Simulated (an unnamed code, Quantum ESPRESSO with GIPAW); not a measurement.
# 13C and 1H NMR of C2H2O, calculated

The task is to compute the NMR parameters of C2H2O site by site.

Program: Quantum ESPRESSO with GIPAW 8.0dev (patched build). Level of theory: DFT, PBEsol, plane-wave PAW (pslibrary 1.0.0 recipes), scalar-relativistic, GIPAW; a patched development version of the program. Results are calculated unless marked as measured.

## 1. Set-up

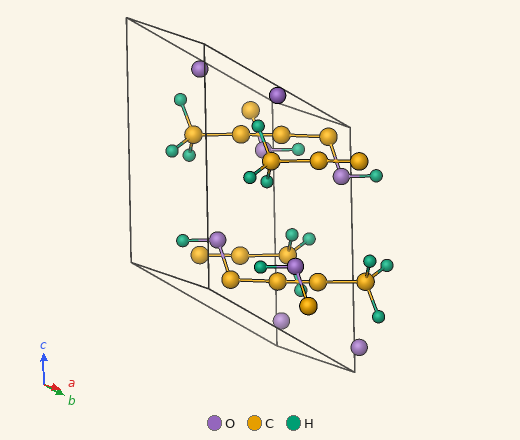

Start, viewed slightly off an axis; oxygen purple, carbon orange, hydrogen teal. 2×1×1 cells are drawn. Bonds to atoms that aren't drawn are left out.

The cell is an entry of the Crystallography Open Database; it need not be the form that is stable at ambient conditions.

This structure had its atoms relaxed beforehand (DFT, PBEsol, plane-wave PAW (pslibrary 1.0.0 recipes), Quantum ESPRESSO with GIPAW), starting from the database entry, since shieldings follow bond lengths closely.

## 2. The SCF step

First the ground state. The response equations take the occupied wavefunctions as exact, so conv_thr is set much tighter than for an energy. No empty states are asked for: the response is solved without them. The mesh has a spacing of 0.36 Å⁻¹ at most. The PAW files were made with ld1.x from the pslibrary 1.0.0 recipes, with GIPAW reconstruction switched on.

Contents of run_scf.py:

```python
from ase import Atoms
from ase.calculators.espresso import Espresso, EspressoProfile

atoms = Atoms(
    ['O', 'O', 'O', 'O', 'C', 'C', 'C', 'C', 'C', 'C', 'C', 'C', 'H', 'H', 'H', 'H', 'H', 'H', 'H', 'H'],
    cell=[
        [5.03590000, 0.00000000, 0.00000000],
        [-2.12156974, 6.64535383, 0.00000000],
        [-0.87119212, -3.19206753, 6.29903169],
    ],
    scaled_positions=[
        [0.26340323, 0.79192833, 0.75768947],
        [0.73659677, 0.20807167, 0.24231053],
        [0.23259082, 0.90899960, 0.09620437],
        [0.76740918, 0.09100040, 0.90379563],
        [0.84595954, 0.60554798, 0.81860052],
        [0.15404046, 0.39445202, 0.18139948],
        [0.12788262, 0.77999737, 0.90102137],
        [0.87211738, 0.22000263, 0.09897863],
        [0.60676362, 0.45415074, 0.74353493],
        [0.39323638, 0.54584926, 0.25646507],
        [0.32422590, 0.27552667, 0.65071193],
        [0.67577410, 0.72447333, 0.34928807],
        [0.47550515, 0.92006587, 0.82707793],
        [0.52449485, 0.07993413, 0.17292207],
        [0.17530512, 0.32283252, 0.56694524],
        [0.82469488, 0.67716748, 0.43305476],
        [0.23125594, 0.23958822, 0.77151738],
        [0.76874406, 0.76041178, 0.22848262],
        [0.33345665, 0.12006692, 0.53206711],
        [0.66654335, 0.87993308, 0.46793289],
    ],
    pbc=True,
)
atoms.calc = Espresso(
    profile=EspressoProfile(command='mpirun -np 4 pw.x -nk 4', pseudo_dir='./'),
    pseudopotentials={
        'O': 'O.pbesol-n-kjpaw_psl.1.0.0-gipaw.UPF',
        'C': 'C.pbesol-n-kjpaw_psl.1.0.0-gipaw.UPF',
        'H': 'H.pbesol-kjpaw_psl.1.0.0-gipaw.UPF',
    },
    input_data={
        'control': {'calculation': 'scf', 'prefix': 'x', 'outdir': './tmp/'},
        'system': {'ecutwfc': 55, 'ecutrho': 330, 'nbnd': 32},
        'electrons': {'conv_thr': 1.0e-10, 'mixing_beta': 0.7, 'electron_maxstep': 100},
    },
    kpts=(4, 3, 3),
    koffset=(0, 0, 0),
)
print('energy', atoms.get_potential_energy(), 'eV')
```

ASE writes espresso.pwi from it and starts pw.x, whose log goes to espresso.pwo.

Started as:

```
python run_scf.py
```

Output:

```text
Warning: card &CELL ignored
Warning: card &FCP ignored
Warning: card &RISM ignored

     using ibrav=0 with symmetry is DISCOURAGED, use correct ibrav instead

     bravais-lattice index     =            0
     lattice parameter (alat)  =       9.5165  a.u.
     unit-cell volume          =    1422.5437 (a.u.)^3
     number of atoms/cell      =           20
     number of atomic types    =            3
     number of electrons       =        64.00
     number of Kohn-Sham states=           32
     kinetic-energy cutoff     =      55.0000  Ry
     charge density cutoff     =     330.0000  Ry
     scf convergence threshold =      1.0E-10
     mixing beta               =       0.7000
     number of iterations used =            8  plain     mixing
     Exchange-correlation= SLA-PW-PSX-PSC
                           (   1   4  10   8   0   0   0)
[...]
O                 6.00    15.99900     O ( 1.00)
     C                 4.00    12.01100     C ( 1.00)
     H                 1.00     1.00800     H ( 1.00)

      2 Sym. Ops., with inversion, found
[...]
number of k points=    19
[...]
Dense  grid:   144037 G-vectors     FFT dimensions: (  60,  80,  80)

     Smooth grid:    78385 G-vectors     FFT dimensions: (  45,  64,  64)

     Check: negative core charge=   -0.000008

     Initial potential from superposition of free atoms

     starting charge      63.9996, renormalised to      64.0000
     Starting wfcs are   56 randomized atomic wfcs

     Self-consistent Calculation

     iteration #  1     ecut=    55.00 Ry     beta= 0.70
     Davidson diagonalization with overlap
     ethr =  1.00E-02,  avg # of iterations =  2.1

     total energy              =    -317.66214315 Ry
     estimated scf accuracy    <       2.25268990 Ry

     iteration #  2     ecut=    55.00 Ry     beta= 0.70
     Davidson diagonalization with overlap
     ethr =  3.52E-03,  avg # of iterations =  5.8

     total energy              =    -318.40294936 Ry
     estimated scf accuracy    <       0.40938653 Ry

     iteration #  3     ecut=    55.00 Ry     beta= 0.70
     Davidson diagonalization with overlap
     ethr =  6.40E-04,  avg # of iterations =  6.4

     total energy              =    -318.52317727 Ry
     estimated scf accuracy    <       0.14384856 Ry

[...]
total energy              =    -318.59210446 Ry
[...]
iteration # 20     ecut=    55.00 Ry     beta= 0.70
     Davidson diagonalization with overlap
     ethr =  7.95E-12,  avg # of iterations =  5.6

     total energy              =    -318.59210446 Ry
     estimated scf accuracy    <          3.0E-10 Ry

     iteration # 21     ecut=    55.00 Ry     beta= 0.70
     Davidson diagonalization with overlap
     ethr =  4.62E-13,  avg # of iterations =  6.9

     End of self-consistent calculation
     [one-electron energies left out]

!    total energy              =    -318.59210446 Ry
     total all-electron energy =     -1216.274106 Ry
     estimated scf accuracy    <          5.4E-11 Ry

     The total energy is the sum of the following terms:
     one-electron contribution =    -168.03487866 Ry
     hartree contribution      =     107.55333692 Ry
     xc contribution           =     -71.06103082 Ry
     ewald contribution        =    -103.18959166 Ry
     one-center paw contrib.   =     -83.85994024 Ry

     convergence has been achieved in  21 iterations
[...]
JOB DONE.
```

Run time: 100 s. Hardware: 4 MPI ranks of Arm Neoverse V1, shared host; peak memory 0.84 GiB.

It converged in 21 cycles to an estimated accuracy of 5e-11 Ry, on 19 irreducible k-points.

## 3. Magnetic response

The job finds the current that a weak uniform field induces (applied as a long wave, q_gipaw) and the field that this current makes at each nucleus. On atoms with p or d valence electrons much of the paramagnetic part arises close to the nucleus, where the PAW partial waves rebuild the true states. pawproj makes the reconstruction use the PAW data sets' own projectors.

Contents of nmr.in:

```
&inputgipaw
  job = 'nmr'
  prefix = 'x'
  tmp_dir = './tmp/'
  restart_mode = 'from_scratch'
  verbosity = 'low'
  q_gipaw = 0.01
  spline_ps = .true.
  conv_threshold = 1.0d-11
  use_nmr_macroscopic_shape = .false.
  pawproj(1) = .true.
  pawproj(2) = .true.
  pawproj(3) = .true.
/
```

Started as:

```
mpirun -np 4 gipaw.x -in nmr.in > nmr.out
```

Output:

```text
[banner, memory and clock lines left out]
[a note of our patched build left out]

     Parallelizing q-star over 1 images

     IMPORTANT: XC functional enforced from input :
     Exchange-correlation= PBESOL
                           (   1   4  10   8   0   0   0)
     Any further DFT definition will be discarded
     Please, verify this is what you really want

     Check: negative core charge=   -0.000008
[...]
projs nearly linearly dependent: l=0  n1,n2= 1, 2  s=  0.99970544
[...]
alpha_pv=     43.4328 eV

     spline_ps is .false., expect some extrapolation errors

     q-space interpolation up to    66.00 Rydberg

     GIPAW job: nmr
     NMR macroscopic correction: no
[...]
Computing the magnetic susceptibility     isolve=0    ethr=  0.1000E-10
     Starting from scratch
     k-point #    1 of    19      pool #  1    cpu time:       0.8
[...]
End of magnetic susceptibility calculation

     f-sum rule (1st term):
           -61.4682         -0.0105         -0.0081
            -0.0106        -61.4635         -0.0073
            -0.0077         -0.0069        -61.4585

     f-sum rule (2nd term):
            -0.8895          0.0103          0.0080
             0.0104         -0.8939          0.0071
             0.0076          0.0068         -0.8991

     f-sum rule (should be   -62.3550):
           -62.3577         -0.0002         -0.0001
            -0.0002        -62.3574         -0.0001
            -0.0001         -0.0001        -62.3577

[... susceptibilities left out ...]
     Contributions to the NMR chemical shifts: -------------------------------

     Macroscopic shape contribution in ppm:                    0.00
             0.0000          0.0000          0.0000
             0.0000          0.0000          0.0000
             0.0000          0.0000          0.0000

     Core contribution in ppm:

     Atom  1  O   pos: ( -0.201305  0.564755  0.947737)  core sigma:         270.50
     Atom  2  O   pos: (  0.607020  0.120979  0.303088)  core sigma:         270.50
     Atom  3  O   pos: ( -0.167004  1.138532  0.120335)  core sigma:         270.50
     Atom  4  O   pos: (  0.572718 -0.452798  1.130491)  core sigma:         270.50
     Atom  5  C   pos: (  0.449234  0.280199  1.023926)  core sigma:         199.99
     Atom  6  C   pos: ( -0.043519  0.405535  0.226899)  core sigma:         199.99
     Atom  7  C   pos: ( -0.356595  0.458158  1.127020)  core sigma:         199.99
     Atom  8  C   pos: (  0.762310  0.227576  0.123805)  core sigma:         199.99
     Atom  9  C   pos: (  0.286806  0.127997  0.930032)  core sigma:         199.99
     Atom 10  C   pos: (  0.118909  0.557737  0.320793)  core sigma:         199.99
     Atom 11  C   pos: (  0.095579 -0.048878  0.813927)  core sigma:         199.99
     Atom 12  C   pos: (  0.310136  0.734612  0.436898)  core sigma:         199.99
     Atom 13  H   pos: ( -0.055190  0.689862  1.034530)  core sigma:           0.00
     Atom 14  H   pos: (  0.460905 -0.004128  0.216295)  core sigma:           0.00
     Atom 15  H   pos: ( -0.058780  0.066643  0.709150)  core sigma:           0.00
     Atom 16  H   pos: (  0.464495  0.619090  0.541676)  core sigma:           0.00
     Atom 17  H   pos: ( -0.003150 -0.172876  0.965034)  core sigma:           0.00
     Atom 18  H   pos: (  0.408864  0.858610  0.285792)  core sigma:           0.00
     Atom 19  H   pos: (  0.190828 -0.178817  0.665523)  core sigma:           0.00
     Atom 20  H   pos: (  0.214886  0.864551  0.585302)  core sigma:           0.00

     Bare contribution in ppm:

     Atom  1  O   pos: ( -0.201305  0.564755  0.947737)  bare sigma:           7.10
[...]
Atom  2  O   pos: (  0.607020  0.120979  0.303088)  bare sigma:           7.10
[...]
Atom  3  O   pos: ( -0.167004  1.138532  0.120335)  bare sigma:         -16.48
[...]
Atom  4  O   pos: (  0.572718 -0.452798  1.130491)  bare sigma:         -16.48
[...]
Atom  5  C   pos: (  0.449234  0.280199  1.023926)  bare sigma:         -27.93
[...]
Atom  6  C   pos: ( -0.043519  0.405535  0.226899)  bare sigma:         -27.93
[...]
Atom  7  C   pos: ( -0.356595  0.458158  1.127020)  bare sigma:         -79.69
[...]
Atom  8  C   pos: (  0.762310  0.227576  0.123805)  bare sigma:         -79.69
[...]
Atom  9  C   pos: (  0.286806  0.127997  0.930032)  bare sigma:         -44.23
[...]
Atom 10  C   pos: (  0.118909  0.557737  0.320793)  bare sigma:         -44.23
[...]
Atom 11  C   pos: (  0.095579 -0.048878  0.813927)  bare sigma:           9.64
[...]
Atom 12  C   pos: (  0.310136  0.734612  0.436898)  bare sigma:           9.64
[...]
Atom 13  H   pos: ( -0.055190  0.689862  1.034530)  bare sigma:           5.58
[...]
Atom 14  H   pos: (  0.460905 -0.004128  0.216295)  bare sigma:           5.58
[...]
Atom 15  H   pos: ( -0.058780  0.066643  0.709150)  bare sigma:          20.41
[...]
Atom  4  O   pos: (  0.572718 -0.452798  1.130491)  para_lq sigma:        -220.35
[...]
Atom  5  C   pos: (  0.449234  0.280199  1.023926)  para_lq sigma:         -26.07
[...]
Atom  6  C   pos: ( -0.043519  0.405535  0.226899)  para_lq sigma:         -26.07
[...]
Atom  7  C   pos: ( -0.356595  0.458158  1.127020)  para_lq sigma:         -28.26
[...]
Atom  8  C   pos: (  0.762310  0.227576  0.123805)  para_lq sigma:         -28.26
[...]
Atom  9  C   pos: (  0.286806  0.127997  0.930032)  para_lq sigma:         -24.85
[...]
Atom 10  C   pos: (  0.118909  0.557737  0.320793)  para_lq sigma:         -24.85
[...]
Atom 11  C   pos: (  0.095579 -0.048878  0.813927)  para_lq sigma:         -24.74
[...]
Atom 12  C   pos: (  0.310136  0.734612  0.436898)  para_lq sigma:         -24.74
[...]
Atom 13  H   pos: ( -0.055190  0.689862  1.034530)  para_lq sigma:           0.00
[...]
Atom 14  H   pos: (  0.460905 -0.004128  0.216295)  para_lq sigma:           0.00
[...]
Atom 15  H   pos: ( -0.058780  0.066643  0.709150)  para_lq sigma:           0.00
[...]
Atom 16  H   pos: (  0.464495  0.619090  0.541676)  para_lq sigma:           0.00
[...]
Atom 17  H   pos: ( -0.003150 -0.172876  0.965034)  para_lq sigma:           0.00
[...]
Atom 18  H   pos: (  0.408864  0.858610  0.285792)  para_lq sigma:           0.00
[...]
Atom 19  H   pos: (  0.190828 -0.178817  0.665523)  para_lq sigma:           0.00
[...]
Atom 20  H   pos: (  0.214886  0.864551  0.585302)  para_lq sigma:           0.00
[...]
Total NMR chemical shifts in ppm: ---------------------------------------
     (adopting the Simpson convention for anisotropy and asymmetry)-----------

     Atom  1  O   pos: ( -0.201305  0.564755  0.947737)  Total sigma:          34.47
            83.1289        -81.8389        -43.3743
           -87.8675         95.5323        -64.1153
           -72.7953        -91.7148        -75.2570

     O       1    anisotropy:   -261.26    eta:    0.6247
[...]
Atom  2  O   pos: (  0.607020  0.120979  0.303088)  Total sigma:          34.47
[... its tensor is left out ...]
     Atom  3  O   pos: ( -0.167004  1.138532  0.120335)  Total sigma:         -45.34
           -26.7176       -196.1266         80.3837
          -199.3161         54.1022         12.2888
            46.6716         -9.2099       -163.4156

     O       3    anisotropy:    397.32    eta:    0.3851
[...]
Atom  4  O   pos: (  0.572718 -0.452798  1.130491)  Total sigma:         -45.34
[... its tensor is left out ...]
     Atom  5  C   pos: (  0.449234  0.280199  1.023926)  Total sigma:          90.39
           118.9037         99.4224         56.6058
           100.7708        103.7953         54.0113
            61.2055         56.9691         48.4647

     C       5    anisotropy:    231.98    eta:    0.0281
[...]
Atom  6  C   pos: ( -0.043519  0.405535  0.226899)  Total sigma:          90.39
[... its tensor is left out ...]
     Atom  7  C   pos: ( -0.356595  0.458158  1.127020)  Total sigma:           1.54
           -14.4808        -64.9706          1.4280
           -62.0408          9.4147         -4.6601
             8.8925          1.0538          9.6726

     C       7    anisotropy:   -103.19    eta:    0.7725
[...]
Atom  8  C   pos: (  0.762310  0.227576  0.123805)  Total sigma:           1.54
[... its tensor is left out ...]
     Atom  9  C   pos: (  0.286806  0.127997  0.930032)  Total sigma:          60.58
            90.1473         81.4655         65.1339
            79.7899         81.5142         54.5499
            64.3988         55.3470         10.0758

     C       9    anisotropy:    214.73    eta:    0.2323
[...]
Atom 10  C   pos: (  0.118909  0.557737  0.320793)  Total sigma:          60.58
[... its tensor is left out ...]
     Atom 11  C   pos: (  0.095579 -0.048878  0.813927)  Total sigma:         163.94
           165.9614          8.5691          7.0171
             9.2419        166.8637          5.7597
             6.3996          4.8570        159.0055

     C      11    anisotropy:     22.49    eta:    0.2027
[...]
Atom 12  C   pos: (  0.310136  0.734612  0.436898)  Total sigma:         163.94
[... its tensor is left out ...]
     Atom 13  H   pos: ( -0.055190  0.689862  1.034530)  Total sigma:           6.39
            11.2013         14.0600          5.0878
            13.8668          6.0648          4.8374
             4.9512          5.4127          1.9129

     H      13    anisotropy:     27.96    eta:    0.2926
[...]
Atom 14  H   pos: (  0.460905 -0.004128  0.216295)  Total sigma:           6.39
[... its tensor is left out ...]
     Atom 15  H   pos: ( -0.058780  0.066643  0.709150)  Total sigma:          21.47
            23.0336         -3.0658          3.8590
            -2.0646         19.8333         -1.3608
             3.5687         -2.3289         21.5324

     H      15    anisotropy:      8.88    eta:    0.0613
[...]
Atom 16  H   pos: (  0.464495  0.619090  0.541676)  Total sigma:          21.47
[... its tensor is left out ...]
     Atom 17  H   pos: ( -0.003150 -0.172876  0.965034)  Total sigma:          21.71
            20.7032          3.8421         -3.2833
             3.6090         21.8036         -3.5991
            -2.3717         -2.7097         22.6375

     H      17    anisotropy:      9.77    eta:    0.2987
[...]
Atom 18  H   pos: (  0.408864  0.858610  0.285792)  Total sigma:          21.71
[... its tensor is left out ...]
     Atom 19  H   pos: (  0.190828 -0.178817  0.665523)  Total sigma:          22.40
            20.0693         -0.2004         -1.1056
            -1.2022         22.8901          4.2272
            -2.0795          3.8525         24.2363

     H      19    anisotropy:      8.42    eta:    0.1781
[...]
Atom 20  H   pos: (  0.214886  0.864551  0.585302)  Total sigma:          22.40
[... its tensor is left out ...]
```

It took 19 min on 4 MPI ranks; peak memory 0.6 GiB.

The f-sum rule is met to 0.0027 of 62.4 (0.004 %). Converged shieldings require that this miss be small, but a small miss does not prove them.

From the symmetric part of each tensor, with principal values σ11 ≤ σ22 ≤ σ33: σ_iso is their mean, the span is σ33 − σ11 and the skew 3(σ_iso − σ22)/span. (gipaw.x prints an anisotropy in another convention.)

```
site  atom no.  atoms in cell  σ_iso (ppm)  span (ppm)   skew
O(1)         1              2         34.5       315.7  -0.31
O(2)         3              2        -45.3       448.3   0.54
C(1)         5              2         90.4       234.2   0.96
C(2)         7              2          1.5       129.8  -0.18
C(3)         9              2         60.6       231.4   0.71
C(4)        11              2        163.9        24.0   0.75
H(1)        13              2         6.39       30.69   0.64
H(2)        15              2        21.47        9.07   0.92
H(3)        17              2        21.71       10.74   0.64
H(4)        19              2        22.40        8.92   0.78
```

The macroscopic shape term is switched off. For a spherical sample the valence susceptibility of this run would add about 6 ppm to every site, a rough estimate, since the susceptibility converges slowly and lacks part of the PAW terms. Differences within the crystal don't depend on it, but shieldings of different compounds can't be compared to better than a few ppm without it.

In this run the largest span is that of O(2) (site symmetry 1), with principal values -228.8, -126.8 and 219.5 ppm. On H(1) the most shielded direction lies 7° off its short bond to O.

(Continued in part 2 of 2.)

[Banner, clock, file and message-heading lines were taken out of the pw.x and gipaw.x logs.]

[Logs are printed without paths, hosts, clocks, repeated set-up lines and the standing remarks that a program may print on its own settings, such as how far it seeks lower states.]

[Hosts, paths, dates, database ids (printed as entryN), source tags and the programs' standing remarks are cut or masked in the printed files.]

[Where no reference line passes its bar on scatter, no shift is given, so a measured shift of this compound may stand uncompared.]
